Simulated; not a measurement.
# C2H8N2: a spread of methods and bases, part 2 of 2

Gaussian basis; the settings change from run to run.

**7. PBE-QIDH/cc-pVDZ**

This run has unrestricted orbitals.

Contents of in.yaml:

```yaml
crystal:
  periodic: [false, false, false]
  atoms:
    - {symbol: C, position_ang: [-0.592177, 0.993157, -0.451670]}
    - {symbol: C, position_ang: [-0.132717, -0.268652, 0.262932]}
    - {symbol: N, position_ang: [1.026313, -0.098198, 1.118115]}
    - {symbol: N, position_ang: [0.238225, -1.261501, -0.726079]}
    - {symbol: H, position_ang: [-1.476960, 0.806112, -1.068272]}
    - {symbol: H, position_ang: [-0.848375, 1.771427, 0.270948]}
    - {symbol: H, position_ang: [0.205626, 1.362060, -1.101671]}
    - {symbol: H, position_ang: [-0.949729, -0.605209, 0.923798]}
    - {symbol: H, position_ang: [1.798816, 0.256415, 0.563725]}
    - {symbol: H, position_ang: [0.833982, 0.572320, 1.851800]}
    - {symbol: H, position_ang: [0.507525, -2.119941, -0.261319]}
    - {symbol: H, position_ang: [-0.533430, -1.463391, -1.348409]}
basis:
  gaussian: {orbitals: cc-pVDZ}
magnetization: {spin_polarized: true, initial_magnetization: 0}
hamiltonian: {xc: {name: PBE-QIDH}}
output: {forces: true}
```

Launch:

```sh
> dft run in.yaml --threads 2 --pin off --events-out ev --progress --plain --max-ram 4352MiB
```

What it wrote (excerpt; [...] marks lines left out):

```text
Functional definition: PBE-QIDH
  name "PBE-QIDH"
  cite "Brémond, Sancho-García, Pérez-Jiménez & Adamo, J. Chem. Phys. 141, 031101 (2014) doi:10.1063/1.4890314"
  cite "Perdew, Burke & Ernzerhof, Phys. Rev. Lett. 77, 3865 (1996) doi:10.1103/PhysRevLett.77.3865"
[...]
879 factors; integrals over basis functions are off by at most 1.1e-3 eV
[...]
mean field -5170.10508657 eV, -189.9978575083 hartree, gradient 2.3e-6 eV, S^2 0.000000; 0 other end points of the search recorded, 0 dependent functions left out
4 core orbitals not correlated: weight in the atoms' cores, before any rotation towards them, 1.000 or more for the frozen orbitals, at most 0.000 for the correlated occupied ones
reference -5170.10509679 eV, -189.9978578838 hartree; 13, 13 occupied and 79, 79 virtual orbitals, 879 factors
second order -19.50749739 eV of doubles, -0.00000000 eV of singles
[...]
Atom 2 at     1.026313    -0.098198     1.118115 Å, force    -0.092864    -0.342078    -0.021994 eV/Å
Atom 3 at     0.238225    -1.261501    -0.726079 Å, force     0.270556     0.322691    -0.055086 eV/Å
Atom 4 at    -1.476960     0.806112    -1.068272 Å, force    -0.128842    -0.026181    -0.089312 eV/Å
Atom 5 at    -0.848375     1.771427     0.270948 Å, force    -0.039672     0.123969     0.114504 eV/Å
Atom 6 at     0.205626     1.362060    -1.101671 Å, force     0.125531     0.039177    -0.102191 eV/Å
Atom 7 at    -0.949729    -0.605209     0.923798 Å, force    -0.108121    -0.009784     0.103771 eV/Å
Atom 8 at     1.798816     0.256415     0.563725 Å, force     0.012087     0.115284    -0.075953 eV/Å
Atom 9 at     0.833982     0.572320     1.851800 Å, force    -0.023638     0.137147     0.010032 eV/Å
Atom 10 at     0.507525    -2.119941    -0.261319 Å, force    -0.073550    -0.080305     0.080892 eV/Å
Atom 11 at    -0.533430    -1.463391    -1.348409 Å, force    -0.128514    -0.063430     0.017419 eV/Å
Dipole moment:    -0.221913     0.104496     0.025275 e Å
```

Wall time 8.5 s (2 threads of Intel Xeon Platinum 8259CL at 2.50GHz, shared host); peak memory 0.32 GiB.

Largest force 0.425 eV/Å, dipole 1.18 D, ⟨S²⟩ 0.000.

**8. wB97X/def2-TZVPD**

Set apart from the defaults: multiplicity 3, restricted open-shell orbitals, atoms shaken by 0.15 Å, relativity set to scalar.

Contents of in.yaml:

```yaml
crystal:
  periodic: [false, false, false]
  atoms:
    - {symbol: C, position_ang: [-0.438397, 0.953973, -0.538053]}
    - {symbol: C, position_ang: [-0.190875, -0.319513, 0.267968]}
    - {symbol: N, position_ang: [1.189089, -0.517439, 1.401828]}
    - {symbol: N, position_ang: [0.251849, -1.251245, -0.849676]}
    - {symbol: H, position_ang: [-1.515197, 0.937746, -1.018522]}
    - {symbol: H, position_ang: [-0.615681, 1.557033, 0.218724]}
    - {symbol: H, position_ang: [0.309921, 1.314119, -1.286751]}
    - {symbol: H, position_ang: [-0.747343, -0.601377, 0.752440]}
    - {symbol: H, position_ang: [1.964169, 0.095507, 0.385941]}
    - {symbol: H, position_ang: [0.897256, 0.592977, 1.720476]}
    - {symbol: H, position_ang: [0.387885, -2.198076, -0.291038]}
    - {symbol: H, position_ang: [-0.598658, -1.361051, -1.213092]}
basis:
  gaussian: {orbitals: def2-TZVPD}
magnetization: {spin_polarized: false, initial_magnetization: 2}
hamiltonian: {xc: {name: wB97X}, pseudopotentials: {relativity: scalar}}
output: {forces: true}
```

The command is unchanged.

What it wrote (excerpt; [...] marks lines left out):

```text
Functional definition: wB97X
  name "wB97X"
  cite "Chai & Head-Gordon, J. Chem. Phys. 128, 084106 (2008) doi:10.1063/1.2834918"
  cite "Becke, J. Chem. Phys. 107, 8554 (1997) doi:10.1063/1.475007"
[...]
  # The coefficients of nought are those of the uniform gas.
[...]
      + exact_x_lr(omega)
[...]
      + integral(e_c_pw_opposite_spin*poly(b97_u_opposite, 1, cos1, cos2, cos3, cos4))
1114 factors; their error is unknown
456 factors; integrals over basis functions are off by at most 3.1e-6 eV
[...]
mean field -5174.13608320 eV, -190.1459939022 hartree, gradient 2.4e-5 eV, S^2 2.000000; 4 other end points of the search recorded, 0 dependent functions left out
[...]
reference -5174.13605986 eV, -190.1459930445 hartree; 18, 16 occupied and 202, 204 virtual orbitals, 1114 factors
Total energy: -5174.13605986 eV, -190.1459930445 hartree
Relativity: scalar
[...]
Atom 2 at     1.189089    -0.517439     1.401828 Å, force    -7.146771     3.940593     1.564443 eV/Å
Atom 3 at     0.251849    -1.251245    -0.849676 Å, force     3.097597    -2.147014     5.914918 eV/Å
Atom 4 at    -1.515197     0.937746    -1.018522 Å, force     2.089416    -0.573912     0.589955 eV/Å
Atom 5 at    -0.615681     1.557033     0.218724 Å, force    -0.522432     4.502359     3.174561 eV/Å
Atom 6 at     0.309921     1.314119    -1.286751 Å, force    -0.512194    -0.731177     1.049175 eV/Å
Atom 7 at    -0.747343    -0.601377     0.752440 Å, force   -18.981326    -8.981752    15.703656 eV/Å
Atom 8 at     1.964169     0.095507     0.385941 Å, force     3.524911     1.908788    -3.667930 eV/Å
Atom 9 at     0.897256     0.592977     1.720476 Å, force     1.486749    -3.698881     0.177166 eV/Å
Atom 10 at     0.387885    -2.198076    -0.291038 Å, force    -0.016482     2.101177    -1.849958 eV/Å
Atom 11 at    -0.598658    -1.361051    -1.213092 Å, force    -4.258969    -1.051389    -3.084826 eV/Å
Dipole moment:    -0.850624     0.034817     0.139691 e Å
```

It took 56 s on 2 threads of Intel Xeon Platinum 8259CL at 2.50GHz, shared host; peak memory 1 GiB.

Largest force 29.432 eV/Å, dipole 4.14 D.

**9. CAM-B3LYP/cc-pVTZ**

Options: multiplicity 3, restricted open-shell orbitals, coordinates scaled by 1.25, a point charge of -1.00 e beside it, D4 dispersion, the search for lower states set to off.

Contents of in.yaml:

```yaml
crystal:
  periodic: [false, false, false]
  atoms:
    - {symbol: C, position_ang: [-0.740221, 1.241446, -0.564587]}
    - {symbol: C, position_ang: [-0.165896, -0.335815, 0.328665]}
    - {symbol: N, position_ang: [1.282891, -0.122747, 1.397644]}
    - {symbol: N, position_ang: [0.297781, -1.576876, -0.907598]}
    - {symbol: H, position_ang: [-1.846200, 1.007640, -1.335340]}
    - {symbol: H, position_ang: [-1.060468, 2.214284, 0.338685]}
    - {symbol: H, position_ang: [0.257032, 1.702576, -1.377088]}
    - {symbol: H, position_ang: [-1.187161, -0.756511, 1.154748]}
    - {symbol: H, position_ang: [2.248520, 0.320519, 0.704656]}
    - {symbol: H, position_ang: [1.042478, 0.715400, 2.314750]}
    - {symbol: H, position_ang: [0.634406, -2.649926, -0.326649]}
    - {symbol: H, position_ang: [-0.666788, -1.829239, -1.685511]}
basis:
  gaussian: {orbitals: cc-pVTZ, point_charges: [{charge: -1.00, position_ang: [4.808, 0.213, -0.285]}]}
magnetization: {spin_polarized: false, initial_magnetization: 2}
hamiltonian: {xc: {name: CAM-B3LYP}, dispersion: d4}
scf: {lower_state_search: off}
output: {forces: true}
```

Launched as before.

What it wrote (excerpt; [...] marks lines left out):

```text
Functional definition: CAM-B3LYP
  name "CAM-B3LYP"
  cite "Yanai, Tew & Handy, Chem. Phys. Lett. 393, 51 (2004) doi:10.1016/j.cplett.2004.06.011"
  cite "Iikura, Tsuneda, Yanai & Hirao, J. Chem. Phys. 115, 3540 (2001) doi:10.1063/1.1383587"
  cite "Becke, Phys. Rev. A 38, 3098 (1988) doi:10.1103/PhysRevA.38.3098"
  cite "Lee, Yang & Parr, Phys. Rev. B 37, 785 (1988) doi:10.1103/PhysRevB.37.785"
  cite "Vosko, Wilk & Nusair, Can. J. Phys. 58, 1200 (1980) doi:10.1139/p80-159"
[...]
  # Exact exchange under (alpha + beta erf(omega r))/r, Becke's under what is left of 1/r.
[...]
1158 factors; their error is unknown
318 factors; integrals over basis functions are off by at most 1.7e-5 eV
[...]
mean field -5169.18222907 eV, -189.9639431209 hartree, gradient 4.1e-6 eV, S^2 2.000000; 0 other end points of the search recorded, 0 dependent functions left out
[...]
Atom 4 at    -1.846200     1.007640    -1.335340 Å, force     3.496179     0.650395     2.417309 eV/Å
Atom 5 at    -1.060468     2.214284     0.338685 Å, force     1.109953    -3.271884    -2.906623 eV/Å
Atom 6 at     0.257032     1.702576    -1.377088 Å, force    -3.353290    -1.664353     2.827667 eV/Å
Atom 7 at    -1.187161    -0.756511     1.154748 Å, force     2.949368     1.301574    -2.642343 eV/Å
Atom 8 at     2.248520     0.320519     0.704656 Å, force    -2.368448    -2.230589     2.659732 eV/Å
Atom 9 at     1.042478     0.715400     2.314750 Å, force     1.437528    -2.574413    -1.470642 eV/Å
Atom 10 at     0.634406    -2.649926    -0.326649 Å, force    -1.905103     4.239944    -2.096182 eV/Å
Atom 11 at    -0.666788    -1.829239    -1.685511 Å, force     3.358273     0.615495     3.275560 eV/Å
Dipole moment:     0.496351     0.139885     0.202644 e Å
Checks for a lower state left out: stability, starts, cluster_reference, orbital_swaps, neighbouring_geometries, increment
```

It took 8.5 s on 2 threads of Intel Xeon Platinum 8259CL at 2.50GHz, shared host; peak memory 0.64 GiB.

Largest force 6.471 eV/Å, dipole 2.66 D.

**10. revPBE/x2c-TZVPPall**

Contents of in.yaml:

```yaml
crystal:
  periodic: [false, false, false]
  atoms:
    - {symbol: C, position_ang: [-0.592177, 0.993157, -0.451670]}
    - {symbol: C, position_ang: [-0.132717, -0.268652, 0.262932]}
    - {symbol: N, position_ang: [1.026313, -0.098198, 1.118115]}
    - {symbol: N, position_ang: [0.238225, -1.261501, -0.726079]}
    - {symbol: H, position_ang: [-1.476960, 0.806112, -1.068272]}
    - {symbol: H, position_ang: [-0.848375, 1.771427, 0.270948]}
    - {symbol: H, position_ang: [0.205626, 1.362060, -1.101671]}
    - {symbol: H, position_ang: [-0.949729, -0.605209, 0.923798]}
    - {symbol: H, position_ang: [1.798816, 0.256415, 0.563725]}
    - {symbol: H, position_ang: [0.833982, 0.572320, 1.851800]}
    - {symbol: H, position_ang: [0.507525, -2.119941, -0.261319]}
    - {symbol: H, position_ang: [-0.533430, -1.463391, -1.348409]}
basis:
  gaussian: {orbitals: x2c-TZVPPall}
hamiltonian: {xc: {name: revPBE}}
output: {forces: true}
```

Same command.

What it wrote (excerpt; [...] marks lines left out):

```text
Functional definition: revPBE
  name "revPBE"
  cite "Zhang & Yang, Phys. Rev. Lett. 80, 890 (1998) doi:10.1103/PhysRevLett.80.890"
  cite "Perdew, Burke & Ernzerhof, Phys. Rev. Lett. 77, 3865 (1996) doi:10.1103/PhysRevLett.77.3865"
[...]
1142 factors; their error is unknown
[...]
mean field -5187.47499757 eV, -190.6361899637 hartree, gradient 2.1e-5 eV, S^2 0.000000; 0 other end points of the search recorded, 0 dependent functions left out
[...]
reference -5187.47504626 eV, -190.6361917530 hartree; 17, 17 occupied and 219, 219 virtual orbitals, 1142 factors
Total energy: -5187.47504626 eV, -190.6361917530 hartree
Relativity: scalar
Atom 0 at    -0.592177     0.993157    -0.451670 Å, force    -0.117055     0.201902    -0.117328 eV/Å
Atom 1 at    -0.132717    -0.268652     0.262932 Å, force    -0.253861     0.033982     0.094563 eV/Å
Atom 2 at     1.026313    -0.098198     1.118115 Å, force     0.307530    -0.356665     0.366255 eV/Å
Atom 3 at     0.238225    -1.261501    -0.726079 Å, force     0.363957    -0.062479    -0.392727 eV/Å
Atom 4 at    -1.476960     0.806112    -1.068272 Å, force    -0.215517    -0.006671    -0.152995 eV/Å
Atom 5 at    -0.848375     1.771427     0.270948 Å, force    -0.065968     0.181471     0.141735 eV/Å
Atom 6 at     0.205626     1.362060    -1.101671 Å, force     0.156645     0.104183    -0.150378 eV/Å
Atom 7 at    -0.949729    -0.605209     0.923798 Å, force    -0.211230    -0.060550     0.194585 eV/Å
Atom 8 at     1.798816     0.256415     0.563725 Å, force     0.284441     0.154672    -0.170079 eV/Å
Atom 9 at     0.833982     0.572320     1.851800 Å, force    -0.046684     0.255268     0.262384 eV/Å
Atom 10 at     0.507525    -2.119941    -0.261319 Å, force     0.068290    -0.334100     0.142692 eV/Å
Atom 11 at    -0.533430    -1.463391    -1.348409 Å, force    -0.270549    -0.111013    -0.218705 eV/Å
Dipole moment:    -0.225630     0.103278     0.018969 e Å
```

Wall time 4.6 s (2 threads of Intel Xeon Platinum 8259CL at 2.50GHz, shared host); peak memory 0.27 GiB.

Largest force 0.597 eV/Å, dipole 1.20 D.

**11. The runs in one table**

```csv
level,charge,multiplicity,geometry,functions,energy (eV),time
PBE0-DH/cc-pVDZ,0,1,relaxed,96,-5178.338,2.6 s
r2SCAN0/def2-SVPD,0,1,relaxed,144,-5179.746,17 s
r2SCAN/ANO-RCC-VTZP,0,1,relaxed,232,-5186.283,9 s
BLYP/def2-SVPD,-1,2,"relaxed, point charge",144,-5174.542,6 s
BLYP/cc-pVDZ,0,1,relaxed,96,-5181.745,1.7 s
PBE-QIDH/cc-pVDZ,0,1,relaxed,96,-5176.608,8.5 s
wB97X/def2-TZVPD,0,3,shaken,220,-5174.136,56 s
CAM-B3LYP/cc-pVTZ,0,3,"scaled, point charge",232,-5169.331,8.5 s
revPBE/x2c-TZVPPall,0,1,relaxed,236,-5187.475,4.6 s
```

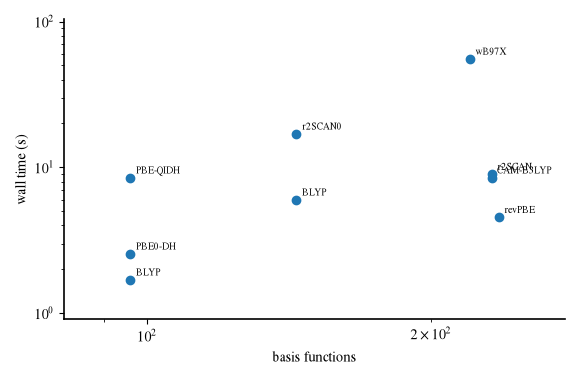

Wall time against the number of basis functions (shared host).

**12. Results**

This closing draws on all 2 parts.

```
                                         quantity                   value
                                             runs                       9
                                         quickest     BLYP/cc-pVDZ, 1.7 s
                                          slowest  wB97X/def2-TZVPD, 56 s
spread of total energies, same state and geometry                 10.9 eV
                  dipole, same state and geometry          0.96 to 1.39 D
```

**Reading.** wB97X/def2-TZVPD took 33 times as long as BLYP/cc-pVDZ. The jobs differ in tasks and options as well as level. Total energies at one charge and spin differ by 11 eV between levels, so only differences within one level mean anything. At the PBE0-D4/def2-TZVP geometry and in the same state, runs without warnings or point charges leave forces up to 0.92 eV/Å (BLYP/cc-pVDZ). At that geometry and state the dipole changes by 44 % between the lowest and highest value.
